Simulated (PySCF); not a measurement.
# BeMe(SeMe) (C2H6BeSe): electronic structure in real space, part 2 of 2

Aim: take BeMe(SeMe) (C2H6BeSe) and see where an electron leaves and enters and analyse its density (charges, bond critical points, surface potential).

PySCF 2.14.0; Gaussian basis, gas phase. The steps go on from the part before.

### Step 4. Density, bond paths and surface potential (B3LYP/def2-svp)

Input file input.py:

```python
import numpy as np
from pyscf import gto, scf, dft
from pyscf.scf import atom_ks, atom_hf
from scipy.linalg import block_diag

def solve(mol, dm0=None, hcore=None):
    mf = (dft.UKS if mol.spin else dft.RKS)(mol, xc='b3lyp')
    mf.grids.level = 3
    mf = mf.density_fit(auxbasis='def2-universal-jkfit')
    mf.conv_tol, mf.max_cycle = 1e-8, 80
    if hcore is not None:
        mf.get_hcore = lambda *args: hcore
    mf.kernel(dm0)
    if not mf.converged:
        mf = mf.newton().run(mf.mo_coeff, mf.mo_occ, max_cycle=30)
    assert mf.converged, 'SCF not converged'
    return mf

mol = gto.M(atom='''
Be     1.38085     0.05820     0.02528
C      3.07991     0.33858    -0.00261
H      3.48803     0.77510     0.90806
H      3.40623     1.00845    -0.79735
H      3.66424    -0.56861    -0.15523
Se    -0.56770    -0.44755    -0.00110
C     -1.63053     1.21052    -0.00016
H     -1.50660     1.70909     0.95596
H     -2.66702     0.91748    -0.14280
H     -1.30275     1.84769    -0.81563
''', basis='def2-svp', charge=0, spin=0, verbose=4)
mf = solve(mol)
mf.analyze()
# spherically averaged free atoms, for the promolecule
atm = atom_ks.get_atm_nrks(mol, xc='b3lyp')
pro = block_diag(*[(atm[a[0]][2] * atm[a[0]][3]) @ atm[a[0]][2].T for a in mol._atom])
np.savez('result.npz', e=mf.e_tot, c=mf.mo_coeff, occ=mf.mo_occ, eps=mf.mo_energy, pro=pro, dip=mf.dip_moment(verbose=0), s2=mf.spin_square()[0])
```

Run with:

```
> OMP_NUM_THREADS=1 python input.py
```

Standard output:

```text
[ENV] PYSCF_TMPDIR <dir>
[ENV] PYSCF_MAX_MEMORY 1375
[INPUT] verbose = 4
[INPUT] num. atoms = 10
[INPUT] num. electrons = 56
[INPUT] charge = 0
[INPUT] spin (= nelec alpha-beta = 2S) = 0
[INPUT] symmetry False subgroup None
[INPUT] Mole.unit = angstrom
[INPUT] Symbol           X                Y                Z      unit          X                Y                Z       unit  Magmom
[INPUT]  1 Be     1.380850000000   0.058200000000   0.025280000000 AA    2.609428319106   0.109982060450   0.047772276429 Bohr   0.0
[INPUT]  2 C      3.079910000000   0.338580000000  -0.002610000000 AA    5.820186388309   0.639823471255  -0.004932185185 Bohr   0.0
[INPUT]  3 H      3.488030000000   0.775100000000   0.908060000000 AA    6.591421414267   1.464726719150   1.715984704673 Bohr   0.0
[INPUT]  4 H      3.406230000000   1.008450000000  -0.797350000000 AA    6.436841817277   1.905694310318  -1.506773125422 Bohr   0.0
[INPUT]  5 H      3.664240000000  -0.568610000000  -0.155230000000 AA    6.924410054676  -1.074517171689  -0.293342186316 Bohr   0.0
[INPUT]  6 Se    -0.567700000000  -0.447550000000  -0.001100000000 AA   -1.072797520916  -0.845746927049  -0.002078698737 Bohr   0.0
[INPUT]  7 C     -1.630530000000   1.210520000000  -0.000160000000 AA   -3.081255137887   2.287551268308  -0.000302356180 Bohr   0.0
[INPUT]  8 H     -1.506600000000   1.709090000000   0.955960000000 AA   -2.847061379270   3.229712022233   1.806502586039 Bohr   0.0
[INPUT]  9 H     -2.667020000000   0.917480000000  -0.142800000000 AA   -5.039937368738   1.733785924766  -0.269852890588 Bohr   0.0
[INPUT] 10 H     -1.302750000000   1.847690000000  -0.815630000000 AA   -2.461840708777   3.491628063098  -1.541317318979 Bohr   0.0

nuclear repulsion = 196.967458198633
number of shells = 47
number of NR pGTOs = 183
number of NR cGTOs = 99
basis = def2-svp
ecp = {}

******** <class 'pyscf.df.df_jk.DFRKS'> ********
method = DFRKS
initial guess = minao
damping factor = 0
level_shift factor = 0
DIIS = <class 'pyscf.scf.diis.CDIIS'>
diis_start_cycle = 1
diis_space = 8
diis_damp = 0
SCF conv_tol = 1e-08
SCF conv_tol_grad = None
SCF max_cycles = 80
direct_scf = False
XC library pyscf.dft.libxc version 7.0.0
    S. Lehtola, C. Steigemann, M. J.T. Oliveira, and M. A.L. Marques.,  SoftwareX 7, 1–5 (2018)
XC functionals = b3lyp
    P. J. Stephens, F. J. Devlin, C. F. Chabalowski, and M. J. Frisch.,  J. Phys. Chem. 98, 11623 (1994)
radial grids:
    Treutler-Ahlrichs [JCP 102, 346 (1995); DOI:10.1063/1.469408] (M4) radial grids

becke partition: Becke, JCP 88, 2547 (1988); DOI:10.1063/1.454033
pruning grids: <function nwchem_prune at 0x7fd884d53d80>
grids dens level: 3
symmetrized grids: False
atomic radii adjust function: <function treutler_atomic_radii_adjust at 0x7fd884d982c0>
small_rho_cutoff = 0
Set gradient conv threshold to 0.0001
Initial guess from minao.
tot grids = 121232
******** <class 'pyscf.df.df.DF'> ********
auxbasis = def2-universal-jkfit
init E= -2494.98869635388
  HOMO = -0.279931346319871  LUMO = -0.0956270778670052  gap/eV = 5.01517
cycle= 1 E= -2495.78243522216  delta_E= -0.794  |g|= 0.429  |ddm|= 3.22
  HOMO = -0.203719750643304  LUMO = -0.0241711157820821  gap/eV = 4.88577
cycle= 2 E= -2495.76466394838  delta_E= 0.0178  |g|= 0.49  |ddm|= 0.973
  HOMO = -0.225734725597009  LUMO = -0.0385876866371304  gap/eV = 5.09253
cycle= 3 E= -2495.83351538206  delta_E= -0.0689  |g|= 0.0445  |ddm|= 0.511
  HOMO = -0.234415660091571  LUMO = -0.0413564918739406  gap/eV = 5.25341
cycle= 4 E= -2495.83401841926  delta_E= -0.000503  |g|= 0.0138  |ddm|= 0.0719
  HOMO = -0.232469664076611  LUMO = -0.0409651465598824  gap/eV = 5.21110
cycle= 5 E= -2495.83406911888  delta_E= -5.07e-05  |g|= 0.00718  |ddm|= 0.0249
  HOMO = -0.232682623055072  LUMO = -0.0407931388811327  gap/eV = 5.22158
cycle= 6 E= -2495.83407992137  delta_E= -1.08e-05  |g|= 0.00095  |ddm|= 0.00652
  HOMO = -0.23280619922737  LUMO = -0.0408554116839079  gap/eV = 5.22325
cycle= 7 E= -2495.83408012534  delta_E= -2.04e-07  |g|= 0.000332  |ddm|= 0.00131
  HOMO = -0.232776911363564  LUMO = -0.0408588288519889  gap/eV = 5.22236
cycle= 8 E= -2495.83408015421  delta_E= -2.89e-08  |g|= 6.66e-05  |ddm|= 0.000476
  HOMO = -0.232781656432299  LUMO = -0.0408543800169974  gap/eV = 5.22261
cycle= 9 E= -2495.83408015584  delta_E= -1.62e-09  |g|= 1.16e-05  |ddm|= 0.000122
  HOMO = -0.232781851602714  LUMO = -0.0408559701360511  gap/eV = 5.22257
Extra cycle  E= -2495.83408015585  delta_E= -1.5e-11  |g|= 1.12e-05  |ddm|= 3.17e-05
converged SCF energy = -2495.83408015585
**** SCF Summaries ****
Total Energy =                       -2495.834080155850188
Nuclear Repulsion Energy =             196.967458198632528
One-electron Energy =                -3861.541501717364099
Two-electron Energy =                 1168.739963362881554
Two-electron Coulomb Energy =         1271.924855237604334
DFT Exchange-Correlation Energy =     -103.184891874722865
HOMO-LUMO gap [eV] =                     5.222569247818122
**** MO energy ****
MO #1   energy= -453.809159782576  occ= 2
MO #2   energy= -58.0267208221191  occ= 2
MO #3   energy= -52.0947043903739  occ= 2
MO #4   energy= -52.0927765147523  occ= 2
MO #5   energy= -52.0921225547402  occ= 2
MO #6   energy= -10.2187276334285  occ= 2
MO #7   energy= -10.1455373599267  occ= 2
MO #8   energy= -7.79000173742674  occ= 2
MO #9   energy= -5.73844034652272  occ= 2
MO #10  energy= -5.73187863850011  occ= 2
MO #11  energy= -5.72849071506893  occ= 2
MO #12  energy= -4.04190340248929  occ= 2
MO #13  energy= -2.09087503623765  occ= 2
MO #14  energy= -2.08962595348122  occ= 2
MO #15  energy= -2.08655279939588  occ= 2
MO #16  energy= -2.0812470624655   occ= 2
MO #17  energy= -2.08121767143651  occ= 2
MO #18  energy= -0.745857298724416 occ= 2
MO #19  energy= -0.662016003418904 occ= 2
MO #20  energy= -0.622088621133562 occ= 2
MO #21  energy= -0.436138670546865 occ= 2
MO #22  energy= -0.432839363993672 occ= 2
MO #23  energy= -0.378925934315526 occ= 2
MO #24  energy= -0.377898610886718 occ= 2
MO #25  energy= -0.362159223794102 occ= 2
MO #26  energy= -0.310712099527656 occ= 2
MO #27  energy= -0.277727881024314 occ= 2
MO #28  energy= -0.232781851602714 occ= 2
MO #29  energy= -0.0408559701360511 occ= 0
MO #30  energy= 0.00302783666435547 occ= 0
MO #31  energy= 0.00826246674510056 occ= 0
MO #32  energy= 0.0653584836025125 occ= 0
MO #33  energy= 0.0802180555490684 occ= 0
MO #34  energy= 0.1191968463906    occ= 0
MO #35  energy= 0.12162602413358   occ= 0
MO #36  energy= 0.125162183845613  occ= 0
MO #37  energy= 0.138475533315417  occ= 0
MO #38  energy= 0.143571281548761  occ= 0
MO #39  energy= 0.163752023067786  occ= 0
MO #40  energy= 0.2134501153719    occ= 0
MO #41  energy= 0.233062633237088  occ= 0
MO #42  energy= 0.260459892154922  occ= 0
MO #43  energy= 0.338006479664388  occ= 0
MO #44  energy= 0.385307629970513  occ= 0
MO #45  energy= 0.399683686721728  occ= 0
MO #46  energy= 0.435459140382671  occ= 0
MO #47  energy= 0.463966428967574  occ= 0
MO #48  energy= 0.478430495573911  occ= 0
MO #49  energy= 0.524811444000692  occ= 0
MO #50  energy= 0.526040010000182  occ= 0
MO #51  energy= 0.563854420080301  occ= 0
MO #52  energy= 0.598604034297357  occ= 0
MO #53  energy= 0.625478156630677  occ= 0
MO #54  energy= 0.640137761680927  occ= 0
MO #55  energy= 0.645802461281204  occ= 0
MO #56  energy= 0.660197533982559  occ= 0
MO #57  energy= 0.669406755227256  occ= 0
MO #58  energy= 0.670187803015145  occ= 0
MO #59  energy= 0.680357694159753  occ= 0
MO #60  energy= 0.701781908661315  occ= 0
...
charge of    0Be =      1.10214
charge of    1C =     -0.86706
charge of    2H =      0.10262
charge of    3H =      0.10266
charge of    4H =      0.10370
charge of    5Se =     -0.55871
charge of    6C =     -0.33924
charge of    7H =      0.11712
charge of    8H =      0.12040
charge of    9H =      0.11636
Dipole moment(X, Y, Z, Debye): -0.37846,  1.42516,  0.02318
Spherically averaged atomic KS for {'Be', 'H', 'C', 'Se'}

******** <class 'pyscf.scf.atom_ks.AtomSphAverageRKS'> ********
method = AtomSphAverageRKS
initial guess = vsap
damping factor = 0
level_shift factor = 0
diis_start_cycle = 1
diis_space = 12
SCF conv_tol = 1e-09
SCF conv_tol_grad = None
SCF max_cycles = 50
direct_scf = True
direct_scf_tol = 1e-13
XC library pyscf.dft.libxc version 7.0.0
    S. Lehtola, C. Steigemann, M. J.T. Oliveira, and M. A.L. Marques.,  SoftwareX 7, 1–5 (2018)
XC functionals = b3lyp
    P. J. Stephens, F. J. Devlin, C. F. Chabalowski, and M. J. Frisch.,  J. Phys. Chem. 98, 11623 (1994)
radial grids:
    Treutler-Ahlrichs [JCP 102, 346 (1995); DOI:10.1063/1.469408] (M4) radial grids

becke partition: Becke, JCP 88, 2547 (1988); DOI:10.1063/1.454033
pruning grids: <function nwchem_prune at 0x7fd884d53d80>
grids dens level: 3
symmetrized grids: False
atomic radii adjust function: <function treutler_atomic_radii_adjust at 0x7fd884d982c0>
User specified grid scheme (100, 434)
small_rho_cutoff = 0
Set gradient conv threshold to 3.16228e-05
tot grids = 24240
init E= 182.314405688955
cycle= 1 E= 182.312540235181  delta_E= -0.00187  |g|=    0  |ddm|= 0.324
cycle= 2 E= 182.312512642473  delta_E= -2.76e-05  |g|=    0  |ddm|= 0.0429
cycle= 3 E= 182.312512244794  delta_E= -3.98e-07  |g|=    0  |ddm|= 0.00512
cycle= 4 E= 182.312512238982  delta_E= -5.81e-09  |g|=    0  |ddm|= 0.00062
cycle= 5 E= 182.312512238913  delta_E= -6.96e-11  |g|=    0  |ddm|= 3.76e-05
Extra cycle  E= 182.312512238896  delta_E= -1.62e-11  |g|=    0  |ddm|= 3.27e-05
Atomic HF for atom  Be  converged. SCF energy = 182.312512238896

******** <class 'pyscf.scf.atom_ks.AtomSphAverageRKS'> ********
method = AtomSphAverageRKS
initial guess = vsap
damping factor = 0
level_shift factor = 0
diis_start_cycle = 1
diis_space = 12
SCF conv_tol = 1e-09
SCF conv_tol_grad = None
SCF max_cycles = 50
direct_scf = True
direct_scf_tol = 1e-13
XC library pyscf.dft.libxc version 7.0.0
    S. Lehtola, C. Steigemann, M. J.T. Oliveira, and M. A.L. Marques.,  SoftwareX 7, 1–5 (2018)
XC functionals = b3lyp
    P. J. Stephens, F. J. Devlin, C. F. Chabalowski, and M. J. Frisch.,  J. Phys. Chem. 98, 11623 (1994)
radial grids:
    Treutler-Ahlrichs [JCP 102, 346 (1995); DOI:10.1063/1.469408] (M4) radial grids

becke partition: Becke, JCP 88, 2547 (1988); DOI:10.1063/1.454033
pruning grids: <function nwchem_prune at 0x7fd884d53d80>
grids dens level: 3
symmetrized grids: False
atomic radii adjust function: <function treutler_atomic_radii_adjust at 0x7fd884d982c0>
User specified grid scheme (100, 434)
small_rho_cutoff = 0
Set gradient conv threshold to 3.16228e-05
tot grids = 24752
init E= 159.287516939011
cycle= 1 E= 159.271858170583  delta_E= -0.0157  |g|=    0  |ddm|= 0.61
cycle= 2 E= 159.267075594652  delta_E= -0.00478  |g|=    0  |ddm|= 0.301
cycle= 3 E= 159.264588545422  delta_E= -0.00249  |g|=    0  |ddm|= 0.154
cycle= 4 E= 159.264397171166  delta_E= -0.000191  |g|=    0  |ddm|= 0.0609
cycle= 5 E= 159.264299483824  delta_E= -9.77e-05  |g|=    0  |ddm|= 0.0305
cycle= 6 E= 159.264291910247  delta_E= -7.57e-06  |g|=    0  |ddm|= 0.0121
cycle= 7 E= 159.264288064339  delta_E= -3.85e-06  |g|=    0  |ddm|= 0.00606
cycle= 8 E= 159.264287764796  delta_E= -3e-07  |g|=    0  |ddm|= 0.00241
cycle= 9 E= 159.26428761285  delta_E= -1.52e-07  |g|=    0  |ddm|= 0.00121
cycle= 10 E= 159.264287601004  delta_E= -1.18e-08  |g|=    0  |ddm|= 0.000479
cycle= 11 E= 159.264287594996  delta_E= -6.01e-09  |g|=    0  |ddm|= 0.00024
cycle= 12 E= 159.264287594338  delta_E= -6.58e-10  |g|=    0  |ddm|= 4.02e-05
Extra cycle  E= 159.264287594289  delta_E= -4.94e-11  |g|=    0  |ddm|= 3.09e-05
Atomic HF for atom  C  converged. SCF energy = 159.264287594289

******** <class 'pyscf.scf.atom_ks.AtomSphAverageRKS'> ********
method = AtomSphAverageRKS
initial guess = vsap
damping factor = 0
level_shift factor = 0
diis_start_cycle = 1
diis_space = 12
SCF conv_tol = 1e-09
SCF conv_tol_grad = None
SCF max_cycles = 50
direct_scf = True
direct_scf_tol = 1e-13
XC library pyscf.dft.libxc version 7.0.0
    S. Lehtola, C. Steigemann, M. J.T. Oliveira, and M. A.L. Marques.,  SoftwareX 7, 1–5 (2018)
XC functionals = b3lyp
    P. J. Stephens, F. J. Devlin, C. F. Chabalowski, and M. J. Frisch.,  J. Phys. Chem. 98, 11623 (1994)
radial grids:
    Treutler-Ahlrichs [JCP 102, 346 (1995); DOI:10.1063/1.469408] (M4) radial grids

becke partition: Becke, JCP 88, 2547 (1988); DOI:10.1063/1.454033
pruning grids: <function nwchem_prune at 0x7fd884d53d80>
grids dens level: 3
symmetrized grids: False
atomic radii adjust function: <function treutler_atomic_radii_adjust at 0x7fd884d982c0>
User specified grid scheme (100, 434)
small_rho_cutoff = 0
Set gradient conv threshold to 3.16228e-05
tot grids = 26240
init E= 196.53019729366
cycle= 1 E= 196.521714307813  delta_E= -0.00848  |g|=    0  |ddm|= 0.231
cycle= 2 E= 196.52162801343  delta_E= -8.63e-05  |g|=    0  |ddm|= 0.0232
cycle= 3 E= 196.521626896134  delta_E= -1.12e-06  |g|=    0  |ddm|= 0.00264
cycle= 4 E= 196.52162688194  delta_E= -1.42e-08  |g|=    0  |ddm|= 0.000298
cycle= 5 E= 196.521626881759  delta_E= -1.81e-10  |g|=    0  |ddm|= 3.36e-05
Extra cycle  E= 196.521626881757  delta_E= -2.27e-12  |g|=    0  |ddm|= 3.79e-06
Atomic HF for atom  H  converged. SCF energy = 196.521626881757

******** <class 'pyscf.scf.atom_ks.AtomSphAverageRKS'> ********
method = AtomSphAverageRKS
initial guess = vsap
damping factor = 0
level_shift factor = 0
diis_start_cycle = 1
diis_space = 12
SCF conv_tol = 1e-09
SCF conv_tol_grad = None
SCF max_cycles = 50
direct_scf = True
direct_scf_tol = 1e-13
XC library pyscf.dft.libxc version 7.0.0
    S. Lehtola, C. Steigemann, M. J.T. Oliveira, and M. A.L. Marques.,  SoftwareX 7, 1–5 (2018)
XC functionals = b3lyp
    P. J. Stephens, F. J. Devlin, C. F. Chabalowski, and M. J. Frisch.,  J. Phys. Chem. 98, 11623 (1994)
radial grids:
    Treutler-Ahlrichs [JCP 102, 346 (1995); DOI:10.1063/1.469408] (M4) radial grids

becke partition: Becke, JCP 88, 2547 (1988); DOI:10.1063/1.454033
pruning grids: <function nwchem_prune at 0x7fd884d53d80>
grids dens level: 3
symmetrized grids: False
atomic radii adjust function: <function treutler_atomic_radii_adjust at 0x7fd884d982c0>
User specified grid scheme (100, 434)
small_rho_cutoff = 0
Set gradient conv threshold to 3.16228e-05
tot grids = 22928
init E= -2204.17816671248
cycle= 1 E= -2204.18268708378  delta_E= -0.00452  |g|=    0  |ddm|= 0.226
cycle= 2 E= -2204.18450580839  delta_E= -0.00182  |g|=    0  |ddm|= 0.269
cycle= 3 E= -2204.18989975149  delta_E= -0.00539  |g|=    0  |ddm|= 0.152
cycle= 4 E= -2204.18991121654  delta_E= -1.15e-05  |g|=    0  |ddm|= 0.0298
cycle= 5 E= -2204.18994337119  delta_E= -3.22e-05  |g|=    0  |ddm|= 0.0137
cycle= 6 E= -2204.1899434407  delta_E= -6.95e-08  |g|=    0  |ddm|= 0.00165
cycle= 7 E= -2204.18994363643  delta_E= -1.96e-07  |g|=    0  |ddm|= 0.000927
cycle= 8 E= -2204.18994363684  delta_E= -4.13e-10  |g|=    0  |ddm|= 0.000177
Extra cycle  E= -2204.18994363713  delta_E= -2.88e-10  |g|=    0  |ddm|= 0.000141
Atomic HF for atom  Se  converged. SCF energy = -2204.18994363713
```

Run time: 24 s. Hardware: 1 thread of Intel Xeon at 2.50GHz (Skylake/Cascade Lake), shared host; peak memory 0.43 GiB.

### Step 5. Post-processing

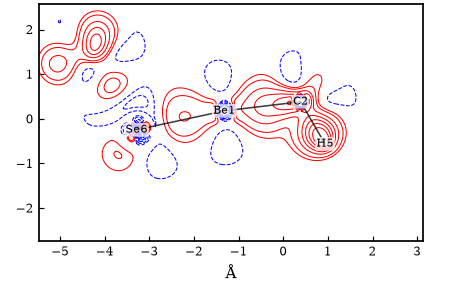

Deformation density (molecule less spherical, spin-averaged free atoms) in the plane of Be1, C2, H5 and Se6; contours at ±0.05 to ±0.8 e/Å³; solid red lines: gain, dashed blue lines: loss.

How much density has each bond gained at its critical point, relative to the free atoms?

C2–H5: +0.59 e/Å³ at the bond critical point (bond length 1.09 Å, Mayer order 1.0). Be1–C2: +0.26 e/Å³ at the bond critical point (bond length 1.72 Å, Mayer order 1.0). Be1–Se6: +0.18 e/Å³ at the bond critical point (bond length 2.01 Å, Mayer order 1.3). In all, 2.2 electrons are displaced relative to the promolecule.

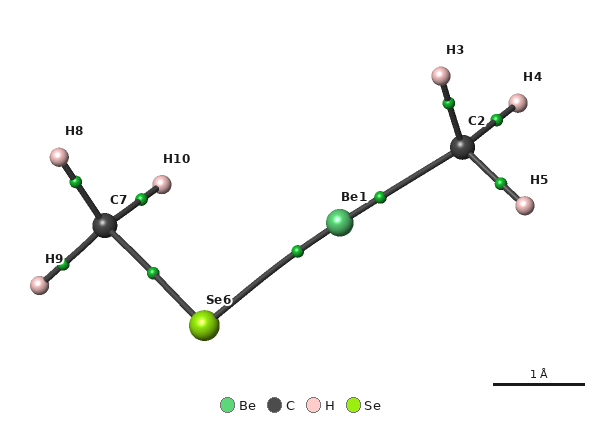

Molecular graph of the electron density (QTAIM): bond paths, bond critical points (green), ring points (magenta, if any); weak paths are dashed.

How many critical points of each kind are there, and does the count close?

10 nuclei, 9 bond, 0 ring and 0 cage critical points: 10 − 9 + 0 − 0 = 1, as the Poincaré–Hopf relation requires.

Give the properties at the bond critical points.

```json
{"bond": "C7–H8", "length (Å)": "1.085", "ρ (a.u.)": "0.281", "∇²ρ (a.u.)": "−1.07", "ε": "0.01", "H (a.u.)": "−0.308"}
{"bond": "C7–H10", "length (Å)": "1.086", "ρ (a.u.)": "0.281", "∇²ρ (a.u.)": "−1.07", "ε": "0.01", "H (a.u.)": "−0.307"}
{"bond": "C7–H9", "length (Å)": "1.087", "ρ (a.u.)": "0.280", "∇²ρ (a.u.)": "−1.07", "ε": "0.01", "H (a.u.)": "−0.306"}
{"bond": "C2–H3", "length (Å)": "1.089", "ρ (a.u.)": "0.267", "∇²ρ (a.u.)": "−0.93", "ε": "0.03", "H (a.u.)": "−0.283"}
{"bond": "C2–H4", "length (Å)": "1.089", "ρ (a.u.)": "0.267", "∇²ρ (a.u.)": "−0.92", "ε": "0.03", "H (a.u.)": "−0.283"}
{"bond": "C2–H5", "length (Å)": "1.090", "ρ (a.u.)": "0.266", "∇²ρ (a.u.)": "−0.92", "ε": "0.04", "H (a.u.)": "−0.282"}
{"bond": "Se6–C7", "length (Å)": "1.969", "ρ (a.u.)": "0.139", "∇²ρ (a.u.)": "−0.14", "ε": "0.03", "H (a.u.)": "−0.082"}
{"bond": "Be1–C2", "length (Å)": "1.722", "ρ (a.u.)": "0.094", "∇²ρ (a.u.)": "+0.26", "ε": "0.02", "H (a.u.)": "−0.034"}
{"bond": "Be1–Se6", "length (Å)": "2.013", "ρ (a.u.)": "0.076", "∇²ρ (a.u.)": "+0.15", "ε": "0.14", "H (a.u.)": "−0.030"}
```

What kind of interaction is Be1–Se6?

Polar or intermediate (positive Laplacian, negative energy density H): ρ = 0.076, ∇²ρ = +0.15, H = −0.030 a.u.

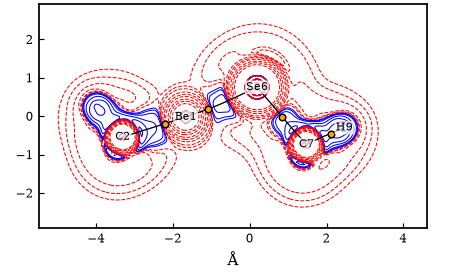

Negative Laplacian of the density (−∇²ρ) in the plane of Be1, C2, Se6, C7 and H9 (solid blue lines positive, dashed red lines negative, contours at ±0.02 to ±8 a.u.), with bond paths and bond critical points (dots).

Sort the bonds in the plane by the sign of ∇²ρ at their critical points.

Concentrated (∇²ρ < 0): C7–H9 (−1.07 a.u.); Se6–C7 (−0.14 a.u.). Depleted (∇²ρ > 0): Be1–C2 (+0.26 a.u., H = −0.034); Be1–Se6 (+0.15 a.u., H = −0.030).

Where along Be1–Se6 does the critical point lie?

0.61 Å from Be1 and 1.41 Å from Se6.

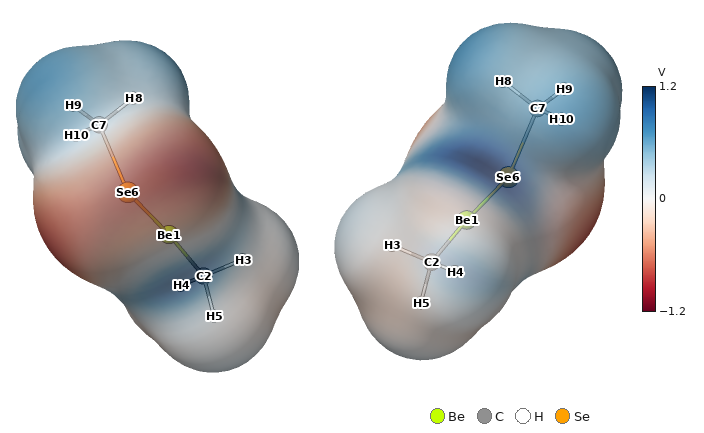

Electrostatic potential on the surface of electron density 0.001 a.u. (back view left, front view right).

Where are the extremes of the potential on the surface?

Highest: 1.19 V, 1.9 Å from Be1. Further maxima include 1.09 V, 1.9 Å from Be1; 0.73 V, 1.3 Å from H10. Lowest: −0.80 V, 2.4 Å from Se6. Further minima include −0.80 V, 2.4 Å from Se6; −0.26 V, about equally far (1.8 Å) from C2, H3, H4 and H5.

What volume does the surface enclose, and what is the dipole moment?

About 124 Å³; the dipole moment is 1.5 D.

### Step 6. Outcome

This closing draws on all 2 parts.

| quantity | value |
| --- | --- |
| vertical ionisation energy (CAM-B3LYP/def2-svpd) | 8.93 eV |
| dipole moment (B3LYP/def2-svp) | 1.47 D |
| HOMO, LUMO (B3LYP/def2-svp) | -6.33, -1.11 eV |

In words: The ionisation energy from two SCF runs, 8.93 eV, lies 1.0 eV above −ε(HOMO) = 7.93 eV of the same level, CAM-B3LYP/def2-svpd. At B3LYP/def2-svp: The highest Hirshfeld charge is on Be1 (+0.30 e), the lowest on C2 (−0.28 e). The geometry was not optimised at these levels.
